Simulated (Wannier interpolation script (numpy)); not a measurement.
# Anomalous Hall conductivity of AlFe₃ by two programs

AlFe₃ in the cubic space group Fm3̄m; a = 5.774 Å. The same cell went through two programs with PBE and spin–orbit coupling: the unnamed code with norm-conserving potentials and a cutoff of 980 eV, Quantum ESPRESSO with norm-conserving potentials and 1048 eV. Both sets of Wannier functions (4 × 4 × 4 k-points) were summed by one script, so the plot compares the states and their Wannier functions, not the sum. Counted along the magnetisation, which points along a body diagonal of the cube, with Fermi occupations at 300 K.

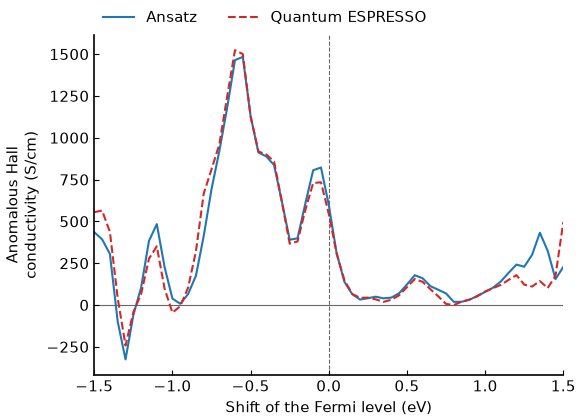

At the Fermi level the anomalous Hall conductivity is 598 with the unnamed code and 544 S/cm with Quantum ESPRESSO. Over the range shown the curves lie at most 289 S/cm apart, at +1.35 eV, or 19 % of the largest value. This is the intrinsic part alone; skew scattering and side jump are left out.

Values given without a source come from calculations.

Measured cost of this study's runs, whether or not they are used above (PBE, spin-orbit, AlFe3, 4 atoms), on shared hosts:

| program | run | k-mesh | cutoff | hardware | wall time |
| --- | --- | --- | --- | --- | --- |
| Wannier interpolation script | sums over meshes up to 64×64×64 | 4×4×4 | 980 eV | 8 threads of Arm Neoverse N1 | 5.8 min |
| Quantum ESPRESSO's pw.x | SCF | 6×6×6 | 1047.6 eV | 8 MPI ranks of Arm Neoverse N1 | 3.1 min |
| Quantum ESPRESSO's pw.x | states at fixed density | 4×4×4 | 1047.6 eV | 8 MPI ranks of Arm Neoverse N1 | 6.1 min |
| Wannier interpolation script | sums over meshes up to 64×64×64 | 4×4×4 | 1047.6 eV | 8 threads of Arm Neoverse N1 | 3.9 min |

Each time is that of one step. Some steps read the files of earlier runs, which need not all be listed here.
